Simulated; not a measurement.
# C5H6: single points with varied inputs, part 2 of 2

Gaussian basis; the settings change from run to run.

**8. r2SCAN0/x2c-TZVPPall**

This run has a grid of angular degree 47, the search for lower states set to full.

File in.yaml:

```yaml
crystal:
  periodic: [false, false, false]
  atoms:
    - {symbol: C, position_ang: [-0.668842, 2.219076, -0.778406]}
    - {symbol: C, position_ang: [-0.310407, 1.036391, -0.363966]}
    - {symbol: C, position_ang: [0.042580, -0.127302, 0.044224]}
    - {symbol: C, position_ang: [-0.333068, -1.494131, 0.426497]}
    - {symbol: C, position_ang: [1.111343, -1.042429, 0.463428]}
    - {symbol: H, position_ang: [-0.932286, 3.005438, -0.078285]}
    - {symbol: H, position_ang: [-0.715206, 2.455026, -1.836758]}
    - {symbol: H, position_ang: [-0.633716, -2.177102, -0.361140]}
    - {symbol: H, position_ang: [-0.848017, -1.633643, 1.371261]}
    - {symbol: H, position_ang: [1.569386, -0.877420, 1.433071]}
    - {symbol: H, position_ang: [1.783632, -1.421003, -0.299427]}
basis:
  gaussian: {orbitals: x2c-TZVPPall, final_grid: {core_spheres: 20, valence_spheres: 16, degree: 47}}
hamiltonian: {xc: {name: r2SCAN0}}
scf: {lower_state_search: full}
```

Started as:

```console
$ dft run in.yaml --threads 2 --pin off --events-out ev --progress --plain --max-ram 4352MiB
```

What it wrote:

```text
Functional definition: r2SCAN0
  name "r2SCAN0"
  cite "Bursch, Neugebauer, Ehlert & Grimme, J. Chem. Phys. 156, 134105 (2022) doi:10.1063/5.0086040"
  cite "Furness, Kaplan, Ning, Perdew & Sun, J. Phys. Chem. Lett. 11, 8208 (2020) doi:10.1021/acs.jpclett.0c02405"
  cite "Furness, Kaplan, Ning, Perdew & Sun, J. Phys. Chem. Lett. 11, 9248 (2020) doi:10.1021/acs.jpclett.0c03077"
  parent r2scan
  parameter a = 0.25
  parameter k0 = 0.174
  parameter k1 = 0.065
  parameter a1 = 4.9479
  exchange = (1 - a)*r2scan_x(k0 = k0, k1 = k1, a1 = a1) + a*exact_x
  correlation = r2scan_c
1254 factors; their error is unknown
mean field evaluation 1: about -5272.4625 eV, gradient 5.6e1 eV
mean field evaluation 2: about -5272.6143 eV, gradient 5.4e1 eV
mean field evaluation 4: about -5279.9472 eV, gradient 3.6e0 eV
mean field evaluation 8: about -5279.9868 eV, gradient 9.8e-2 eV
mean field evaluation 16: about -5279.9843 eV, gradient 3.1e-5 eV
mean field -5279.98428456 eV, -194.0358435557 hartree, gradient 3.1e-5 eV, S^2 0.000000; 0 other end points of the search recorded, 0 dependent functions left out
reference -5279.98429435 eV, -194.0358439156 hartree; 18, 18 occupied and 221, 221 virtual orbitals, 1254 factors
Total energy: -5279.98429435 eV, -194.0358439156 hartree
Relativity: scalar
```

Wall time 8 s (2 threads of Arm Neoverse V1, shared host); peak memory 0.41 GiB.

**9. PBE/def2-TZVPP**

This run has atoms shaken by 0.03 Å.

File in.yaml:

```yaml
crystal:
  periodic: [false, false, false]
  atoms:
    - {symbol: C, position_ang: [-0.676146, 2.222594, -0.749666]}
    - {symbol: C, position_ang: [-0.292984, 1.080548, -0.384406]}
    - {symbol: C, position_ang: [0.040845, -0.146239, 0.043126]}
    - {symbol: C, position_ang: [-0.321294, -1.459014, 0.412286]}
    - {symbol: C, position_ang: [1.100272, -1.027825, 0.466337]}
    - {symbol: H, position_ang: [-0.962870, 3.037443, -0.104134]}
    - {symbol: H, position_ang: [-0.676922, 2.424938, -1.857764]}
    - {symbol: H, position_ang: [-0.619394, -2.161855, -0.352892]}
    - {symbol: H, position_ang: [-0.849421, -1.676688, 1.386129]}
    - {symbol: H, position_ang: [1.614670, -0.883362, 1.437297]}
    - {symbol: H, position_ang: [1.713073, -1.402099, -0.278372]}
basis:
  gaussian: {orbitals: def2-TZVPP}
hamiltonian: {xc: {name: PBE}}
output: {forces: true}
```

The command is unchanged.

What it wrote:

```text
Functional definition: PBE
  name "PBE"
  cite "Perdew, Burke & Ernzerhof, Phys. Rev. Lett. 77, 3865 (1996) doi:10.1103/PhysRevLett.77.3865"
  parent pbe
  parameter kappa = 0.804
  parameter beta = 0.06672455060314922
  exchange = pbe_x(kappa = kappa, mu = beta*pi^2/3)
  correlation = pbe_c(beta = beta)
1254 factors; their error is unknown
mean field evaluation 1: about -5259.0904 eV, gradient 7.9e1 eV
mean field evaluation 2: about -5235.3187 eV, gradient 1.2e2 eV
mean field evaluation 4: about -5273.6424 eV, gradient 1.7e1 eV
mean field evaluation 8: about -5274.4156 eV, gradient 2.2e-1 eV
mean field evaluation 16: about -5274.3849 eV, gradient 9.5e-4 eV
mean field -5274.38486201 eV, -193.8300685723 hartree, gradient 1.7e-5 eV, S^2 0.000000; 0 other end points of the search recorded, 0 dependent functions left out
the calculation of the forces begins
reference -5274.38490655 eV, -193.8300702092 hartree; 18, 18 occupied and 221, 221 virtual orbitals, 1254 factors
Total energy: -5274.38490655 eV, -193.8300702092 hartree
Atom 0 at    -0.676146     2.222594    -0.749666 Å, force    -0.674020     2.839471    -2.673222 eV/Å
Atom 1 at    -0.292984     1.080548    -0.384406 Å, force     1.366069    -5.617384     2.324115 eV/Å
Atom 2 at     0.040845    -0.146239     0.043126 Å, force    -0.732378     4.841717    -1.296371 eV/Å
Atom 3 at    -0.321294    -1.459014     0.412286 Å, force    -1.837251    -2.166947     1.672912 eV/Å
Atom 4 at     1.100272    -1.027825     0.466337 Å, force     0.694675     0.367578     1.886768 eV/Å
Atom 5 at    -0.962870     3.037443    -0.104134 Å, force    -0.114804     0.298300     0.344202 eV/Å
Atom 6 at    -0.676922     2.424938    -1.857764 Å, force    -0.138971     0.128870     0.845842 eV/Å
Atom 7 at    -0.619394    -2.161855    -0.352892 Å, force    -0.063639    -0.302087    -0.367005 eV/Å
Atom 8 at    -0.849421    -1.676688     1.386129 Å, force     0.386331     0.416994    -0.825594 eV/Å
Atom 9 at     1.614670    -0.883362     1.437297 Å, force    -0.370682    -0.004537    -0.357724 eV/Å
Atom 10 at     1.713073    -1.402099    -0.278372 Å, force     1.484669    -0.801975    -1.553925 eV/Å
Dipole moment:     0.032716    -0.111792     0.035421 e Å
```

Run time: 3.8 s. Hardware: 2 threads of Arm Neoverse V1, shared host; peak memory 0.25 GiB.

Largest force 6.231 eV/Å, dipole 0.58 D.

**10. BHLYP/cc-pVTZ-DK**

This run has the search for lower states set to light.

File in.yaml:

```yaml
crystal:
  periodic: [false, false, false]
  atoms:
    - {symbol: C, position_ang: [-0.668842, 2.219076, -0.778406]}
    - {symbol: C, position_ang: [-0.310407, 1.036391, -0.363966]}
    - {symbol: C, position_ang: [0.042580, -0.127302, 0.044224]}
    - {symbol: C, position_ang: [-0.333068, -1.494131, 0.426497]}
    - {symbol: C, position_ang: [1.111343, -1.042429, 0.463428]}
    - {symbol: H, position_ang: [-0.932286, 3.005438, -0.078285]}
    - {symbol: H, position_ang: [-0.715206, 2.455026, -1.836758]}
    - {symbol: H, position_ang: [-0.633716, -2.177102, -0.361140]}
    - {symbol: H, position_ang: [-0.848017, -1.633643, 1.371261]}
    - {symbol: H, position_ang: [1.569386, -0.877420, 1.433071]}
    - {symbol: H, position_ang: [1.783632, -1.421003, -0.299427]}
basis:
  gaussian: {orbitals: cc-pVTZ-DK}
hamiltonian: {xc: {name: BHLYP}}
scf: {lower_state_search: light}
```

The command is unchanged.

What it wrote:

```text
Functional definition: BHLYP
  name "BHLYP"
  cite "Becke, J. Chem. Phys. 98, 1372 (1993) doi:10.1063/1.464304"
  cite "Becke, Phys. Rev. A 38, 3098 (1988) doi:10.1103/PhysRevA.38.3098"
  cite "Lee, Yang & Parr, Phys. Rev. B 37, 785 (1988) doi:10.1103/PhysRevB.37.785"
  parameter a = 0.5
  exchange = (1 - a)*b88_x + a*exact_x
  correlation = lyp_c
1325 factors; their error is unknown
mean field evaluation 1: about -5275.0208 eV, gradient 4.6e1 eV
mean field evaluation 2: about -5277.0963 eV, gradient 3.6e1 eV
mean field evaluation 4: about -5280.2336 eV, gradient 2.9e0 eV
mean field evaluation 8: about -5280.2558 eV, gradient 5.0e-2 eV
mean field evaluation 16: about -5280.2594 eV, gradient 3.5e-5 eV
mean field -5280.25936452 eV, -194.0459525579 hartree, gradient 3.5e-5 eV, S^2 0.000000; 0 other end points of the search recorded, 0 dependent functions left out
reference -5280.25953317 eV, -194.0459587554 hartree; 18, 18 occupied and 216, 216 virtual orbitals, 1325 factors
Total energy: -5280.25953317 eV, -194.0459587554 hartree
Relativity: scalar
```

Wall time 3.7 s (2 threads of Arm Neoverse V1, shared host); peak memory 0.39 GiB.

**11. The runs in one table**

```csv
level,charge,multiplicity,geometry,functions,energy (eV),time
r2SCAN50/def2-mTZVPP,0,1,shaken,125,-5267.425,4.6 s
r2SCAN/cc-pVDZ,-1,2,relaxed,100,-5274.494,38 s
wB97M-V/pcseg-2,0,3,relaxed,234,-5276.484,75 s
wPBEh/aug-cc-pVTZ,0,1,relaxed,368,-5275.696,17 s
PBE0-DH/cc-pVTZ-DK,0,1,relaxed,234,-5277.270,20 s
B97M-V/6-31++G**,0,1,shaken,130,-5249.657,11 s
r2SCAN0/x2c-TZVPPall,0,1,relaxed,239,-5279.984,8 s
PBE/def2-TZVPP,0,1,shaken,239,-5274.385,3.8 s
BHLYP/cc-pVTZ-DK,0,1,relaxed,234,-5280.260,3.7 s
```

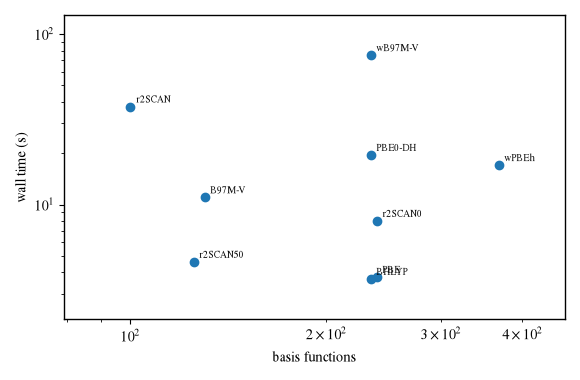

Wall time against the number of basis functions (shared host).

**12. Summary of results**

What follows sums up all 2 parts.

| quantity | value |
| --- | --- |
| runs | 9 |
| quickest | BHLYP/cc-pVTZ-DK, 3.7 s |
| slowest | wB97M-V/pcseg-2, 75 s |
| spread of total energies, same state and geometry | 4.6 eV |
| dipole, same state and geometry | 0.79 to 0.82 D |

**Reading.** Run time spans a factor of 20, from BHLYP/cc-pVTZ-DK to wB97M-V/pcseg-2. The jobs differ in tasks and options as well as level. The totals spread over 5 eV; they can't be compared across methods or bases. At the PBE0-D4/def2-TZVP geometry and in the same state, runs without warnings or point charges leave forces up to 0.17 eV/Å (PBE0-DH/cc-pVTZ-DK), against 126.0 eV/Å where the atoms were moved.
